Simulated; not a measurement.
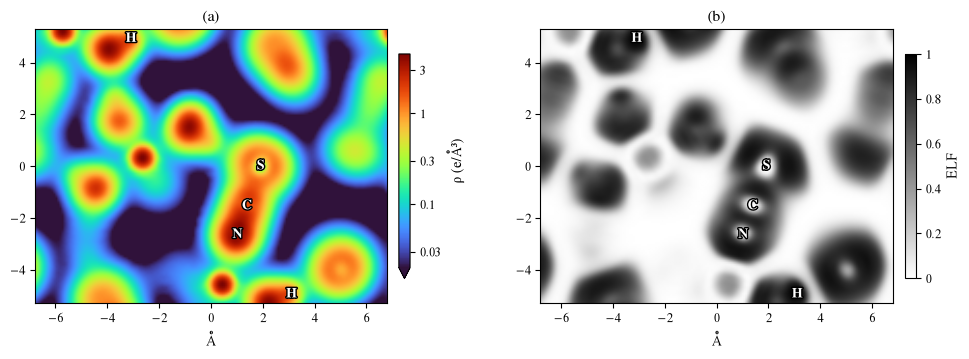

Figure 1: MgH8C2S2N2O4. (a) valence electron density; (b) electron localisation function on the (111) plane of the conventional cell.

Space group P2₁/c.

All numbers below come from an electronic-structure code, DFT PBEsol, scalar-relativistic, plane waves, PAW.

Describe what can be read from this map.

The plane passes through H, C, S and N nuclei.
Atoms just off the plane (Mg, 0.5 Å away, H, 0.4 Å away, C, 0.6 Å away, S, 0.4 Å away, N, 0.9 Å away and O, 0.4 Å away) can leave unmarked features too.
C–N (1.17 Å): ρ is about 3.4 e/Å³ halfway; the ELF peaks at about 0.85 between the atoms (inside overlapping PAW spheres, so only a guide): a multiple bond.
C–S (1.64 Å): the density is about 1.6 e/Å³ at the midpoint; the ELF peaks at about 0.90 between the atoms, as expected for localised, covalent bonding.
Between the atoms the lowest density in this plane is 0.004 e/Å³.
The ELF also peaks beside S, away from the bonds: lone-pair regions.

Does the calculation make it a metal, or give it a gap?

It is gapped, with a Kohn–Sham gap of 4.4 eV on the k-point mesh (the band edges may lie off the mesh, which would make the gap smaller).

Run time: the PBEsol single point behind this (38 atoms in its input) took 2.6 min on 8 threads of Arm Neoverse V2, with a peak memory of 5.9 GiB. Command: `dft run input.yaml --threads 8 --pin off --max-ram 22528MiB --backend cpu --events-out ev --progress --plain --runs-dir out`. The host was shared with other jobs. The program was a development build.
